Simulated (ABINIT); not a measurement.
# Quasiparticle gap of AlAs (F-43m) in ABINIT

Aim: the G0W0 gap of AlAs (F-43m) on PBE, step by step.

Program: ABINIT 10.8.3. Level of theory: PBE and many-body steps on it, plane waves. Results are calculated unless marked as measured.

**What was measured.**

- Gap 3.018 eV: lowest direct gap at Gamma; earlier measurement quoted from literature, technique not stated; 300 K; bulk crystal (pure AlAs, literature value used as model input) (quoted in “Simultaneous Measurement of Mid-Infrared Refractive Indices in Thin-Film Heterostructures: Methodology and Results for GaAs/AlGaAs”, 2023, arxiv:2301.08293).

## Step 1: Set-up

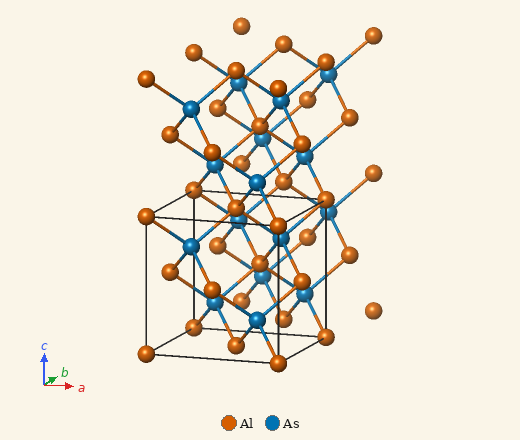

Start, viewed slightly off an axis; aluminium orange, arsenic blue. 1×2×2 cells are drawn. This picture shows the conventional cell, with its axes. Bonds to atoms that aren't drawn are left out. Some periodic images of atoms are drawn too.

The cell and positions come from the Crystallography Open Database and are kept as given unless a step says otherwise.

## Step 2: Ground state

This step: ABINIT 10.8.3; DFT, PBE, plane waves, norm-conserving pseudopotentials.

The ground-state density comes first.

File run.abi:

```
acell 3*1.0 Angstrom
rprim 
  0.000000000000 2.830400000000 2.830400000000
  2.830400000000 0.000000000000 2.830400000000
  2.830400000000 2.830400000000 -0.000000000000
ntypat 2
znucl 13 33
natom 2
typat 1 2
xred 
  0.000000000000 0.000000000000 0.000000000000
  0.250000000000 0.250000000000 0.250000000000
pp_dirpath "pseudos"
pseudos "Al.upf, As.upf"
ecut 44
ngkpt 6 6 6
nshiftk 1
shiftk 0 0 0
kptopt 1
chksymbreak 0
nband 18
occopt 1
tolvrs 1e-10
nstep 60
prtwf 0
optforces 0
optstress 0
indata_prefix "in"
outdata_prefix "out"
tmpdata_prefix "tmp"
```

Command:

```
OMP_NUM_THREADS=1 mpirun -n 8 abinit run.abi > log
```

Numbers of over 12 decimals in the logs are rounded to 6 here.

The program printed:

```text
.Version 10.8.3 of ABINIT. v10.8.2 released Aug 2026.

 Symmetries : space group F-4 3 m (#216); Bravais cF (face-center cubic)
================================================================================
 Values of the parameters that define the memory need of the present run
     intxc =       0    ionmov =       0      iscf =       7    lmnmax =       6
     lnmax =       6     mgfft =      48  mpssoang =       3    mqgrid =    3001
     natom =       2  nloc_mem =       1    nspden =       1   nspinor =       1
    nsppol =       1      nsym =      24    n1xccc =    2501    ntypat =       2
    occopt =       1   xclevel =       2
-    mband =          18        mffmem =           1         mkmem =           2
       mpw =        4285          nfft =      110592          nkpt =          16
================================================================================
  Rough estimation (10% accuracy) of disk space for files :
================================================================================

--------------------------------------------------------------------------------
------------- Echo of variables that govern the present computation ------------
--------------------------------------------------------------------------------
 -outvars: echo values of preprocessed input variables --------
            acell      1.8897261259E+00  1.8897261259E+00  1.8897261259E+00 Bohr

      chksymbreak           0
             ecut      4.40000000E+01 Hartree
-          fftalg         312

              ixc     -101130
              kpt      0.00000000E+00  0.00000000E+00  0.00000000E+00
                       1.66666667E-01  0.00000000E+00  0.00000000E+00
                       3.33333333E-01  0.00000000E+00  0.00000000E+00
                       5.00000000E-01  0.00000000E+00  0.00000000E+00
                       1.66666667E-01  1.66666667E-01  0.00000000E+00
                       3.33333333E-01  1.66666667E-01  0.00000000E+00
                       5.00000000E-01  1.66666667E-01  0.00000000E+00
                      -3.33333333E-01  1.66666667E-01  0.00000000E+00
                      -1.66666667E-01  1.66666667E-01  0.00000000E+00
   [... 5 further rows ...]
                      -3.33333333E-01  3.33333333E-01  1.66666667E-01
                      -3.33333333E-01  5.00000000E-01  1.66666667E-01
         kptrlatt        6    0    0      0    6    0      0    0    6
          kptrlen      4.53850618E+01
P           mkmem           2
            natom           2
            nband          18
            ngfft          48      48      48
             nkpt          16
            nstep          60
             nsym          24
           ntypat           2
              occ      2.000000  2.000000  2.000000  2.000000  2.000000  2.000000
                       2.000000  2.000000  2.000000  2.000000  2.000000  2.000000
                       2.000000  0.000000  0.000000  0.000000  0.000000  0.000000
        optforces           0
        optstress           0
            prtwf           0
            rprim      0.0000000000E+00  2.8304000000E+00  2.8304000000E+00
[...]
spgroup         216

           tolvrs      1.00000000E-10

             xred      0.0000000000E+00  0.0000000000E+00  0.0000000000E+00
[...]
znucl       13.00000   33.00000

================================================================================

 chkinp: Checking input parameters for consistency.

================================================================================
== DATASET  1 ==================================================================
-   mpi_nproc: 8, omp_nthreads: 1 (-1 if OMP is not activated)

--- !DatasetInfo
iteration_state: {dtset: 1, }
dimensions: {natom: 2, nkpt: 16, mband: 18, nsppol: 1, nspinor: 1, nspden: 1, mpw: 4285, }
cutoff_energies: {ecut:  44.0, pawecutdg:  -1.0, }
electrons: {nelect:   2.60000000E+01, charge:   0.00000000E+00, occopt:   1.00000000E+00, tsmear:   1.00000000E-02, }

 Real(R)+Recip(G) space primitive vectors, cartesian coordinates (Bohr,Bohr^-1):
 R(1)=  0.0000000  5.3486808  5.3486808  G(1)= -0.0934810  0.0934810  0.0934810
 R(2)=  5.3486808  0.0000000  5.3486808  G(2)=  0.0934810 -0.0934810  0.0934810
 R(3)=  5.3486808  5.3486808  0.0000000  G(3)=  0.0934810  0.0934810 -0.0934810
 Unit cell volume ucvol=  3.0603426E+02 bohr^3
 Angles (23,13,12)=  6.00000000E+01  6.00000000E+01  6.00000000E+01 degrees

 getcut: wavevector=  0.0000  0.0000  0.0000  ngfft=  48  48  48
         ecut(hartree)=     44.000   => boxcut(ratio)=   2.12514

--- Pseudopotential description ------------------------------------------------
- Al Generated using ONCVPSP code by D. R. Hamann
- 13.00000   3.00000  171031                  znucl, zion, pspdat
12 -101130 2 -1 1876                          pspcod,pspxc,lmax,lloc,mmax
     nproj     2     2     2
  pspatm : epsatm=    4.08140545
         --- l  ekb(1:nproj) -->
[...]
pspatm: atomic psp has been read  and splines computed

- As Generated using ONCVPSP code by D. R. Hamann
- 33.00000  23.00000  171031                  znucl, zion, pspdat
12 -101130 2 -1 1358                          pspcod,pspxc,lmax,lloc,mmax
     nproj     2     2     2
  pspatm : epsatm=   24.77333152
         --- l  ekb(1:nproj) -->
[...]
2  -10.105298   -4.355719
 pspatm: atomic psp has been read  and splines computed

   7.50223161E+02                                ecore*ucvol(ha*bohr**3)
--------------------------------------------------------------------------------

_setup2: Arith. and geom. avg. npw (full set) are    4268.069    4268.053

================================================================================

--- !BeginCycle
iteration_state: {dtset: 1, }
solver: {iscf: 7, nstep: 60, nline: 4, wfoptalg: 0, }
tolerances: {tolvrs: 1.00E-10, }

     iter   Etot(hartree)      deltaE(h)  residm     vres2
 ETOT  1  -305.83792721501    -3.058E+02 1.781E+00 1.091E+02
 ETOT  2  -307.54063345105    -1.703E+00 3.846E-02 4.777E+02
 ETOT  3  -307.58820697010    -4.757E-02 4.514E-03 1.198E+02
 ETOT  4  -307.60267746500    -1.447E-02 1.983E-03 7.179E-01
 ETOT  5  -307.60278660411    -1.091E-04 4.623E-04 1.376E-01
 ETOT  6  -307.60279977129    -1.317E-05 2.051E-04 3.428E-03
 ETOT  7  -307.60280014117    -3.699E-07 3.074E-04 2.423E-05
 ETOT  8  -307.60280014182    -6.483E-10 1.383E-04 1.331E-06
 ETOT  9  -307.60280014193    -1.095E-10 4.750E-04 1.362E-08
 ETOT 10  -307.60280014195    -1.751E-11 2.105E-04 4.006E-10
 ETOT 11  -307.60280014190     5.281E-11 5.717E-04 1.416E-11

 At SCF step   11       vres2   =  1.42E-11 < tolvrs=  1.00E-10 =>converged.

--- !ResultsGS
iteration_state: {dtset: 1, }
comment   : Summary of ground state results
lattice_vectors:
- [  0.0000000,   5.3486808,   5.3486808, ]
- [  5.3486808,   0.0000000,   5.3486808, ]
- [  5.3486808,   5.3486808,  -0.0000000, ]
lattice_lengths: [   7.56418,    7.56418,    7.56418, ]
lattice_angles: [ 60.000,  60.000,  60.000, ] # degrees, (23, 13, 12)
lattice_volume:   3.0603426E+02
convergence: {deltae:  5.281E-11, res2:  1.416E-11, residm:  5.717E-04, diffor:  0.000E+00, }
etotal    :  -3.07602800E+02
entropy   :   0.00000000E+00
fermie    :   1.62937956E-01
cartesian_stress_tensor: null
pressure_GPa: null
xred      :
- [  0.0000E+00,   0.0000E+00,   0.0000E+00, Al]
- [  2.5000E-01,   2.5000E-01,   2.5000E-01, As]
cartesian_forces: null
force_length_stats: {min: null, max: null, mean: null, }

 Integrated electronic density in atomic spheres:
 ------------------------------------------------
 Atom  Sphere_radius  Integrated_density
    1        2.00000          0.89324871
    2        2.00000         20.42847242
================================================================================

 ----iterations are completed or convergence reached----

 Mean square residual over all n,k,spin=   19.976E-07; max=  57.169E-05
 reduced coordinates (array xred) for    2 atoms
       0.000000000000      0.000000000000      0.000000000000
       0.250000000000      0.250000000000      0.250000000000
 rms dE/dt=  0.0000E+00; max dE/dt=  0.0000E+00; dE/dt below (all hartree)
    1       0.000000000000      0.000000000000      0.000000000000
    2       0.000000000000      0.000000000000      0.000000000000

 cartesian coordinates (angstrom) at end:
    1      0.000000     0.000000     0.000000
    2      1.415200     1.415200     1.415200
 length scales=  1.889726125908  1.889726125908  1.889726125908 bohr
              =  1.000000000000  1.000000000000  1.000000000000 angstroms
 prteigrs : about to open file out_EIG
 Fermi (or HOMO) energy (hartree) =   0.16294   Average Vxc (hartree)=  -0.34175
 Eigenvalues (hartree) for nkpt=  16  k points:
 kpt#   1, nband= 18, wtk=  0.00463, kpt=  0.0000  0.0000  0.0000 (reduced coord)
  -6.60227   -4.52014   -4.52014   -4.52014   -1.10161   -1.10161   -1.10161   -1.10116
  -1.10116   -0.27342    0.16294    0.16294    0.16294    0.23806    0.32071    0.32071
   0.32071    0.49221
 prteigrs : prtvol=0 or 1, do not print more k-points.

--- !EnergyTerms
iteration_state     : {dtset: 1, }
comment             : Components of total free energy in Hartree
kinetic             :  1.37119837832261E+02
hartree             :  1.42563149355411E+02
xc                  : -2.87496217684736E+01
Ewald energy        : -1.20465356001332E+02
psp_core            :  2.45143523140035E+00
local_psp           : -3.63462351889630E+02
non_local_psp       : -7.70598929015318E+01
total_energy        : -3.07602800141896E+02
total_energy_eV     : -8.37029860500644E+03
band_energy         : -5.14080203324395E+01

== END DATASET(S) ==============================================================
================================================================================

 -outvars: echo values of variables after computation  --------
           etotal     -3.0760280014E+02
            nband          18
             nkpt          16
          spgroup         216
 [... the other variables as echoed above ...]

 Calculation completed.
```

Wall time 7.7 s (8 MPI ranks of Arm Neoverse V2, shared host); peak memory 0.66 GiB.

Numbers from this step:

```
total energy               : -8370.2986 eV
gap                        : 1.436 eV
k of the valence top       : 0, 0, 0
k of the conduction bottom : 0.5, 0.5, 0
least direct gap           : 2.044 eV
```

The gap is indirect, with the least direct gap 0.61 eV higher.

(Continued in part 2 of 3.)

[Paths, hosts, dates, memory and timing lines, banners, echoed tables and standing remarks are left out of the program output.]

[Logs are printed without paths, hosts, clocks, repeated set-up lines and the standing remarks that a program may print on its own settings, such as how far it seeks lower states.]

[Runs of the session that timed out or met a known fault of the program may be left out.]

[Hosts, paths, dates, database ids (printed as entryN), source tags and the programs' standing remarks are cut or masked in the printed files.]

[G0W0 gaps are taken among the corrected bands and points alone; a level outside them can change the order at an edge.]

[Where the unnamed code stands beside ABINIT at settings called matched, ABINIT's density can come from a denser mesh and the files from another edition; pairs whose starting gaps differed by over 0.03 eV were left out, so agreement reads better than it is.]
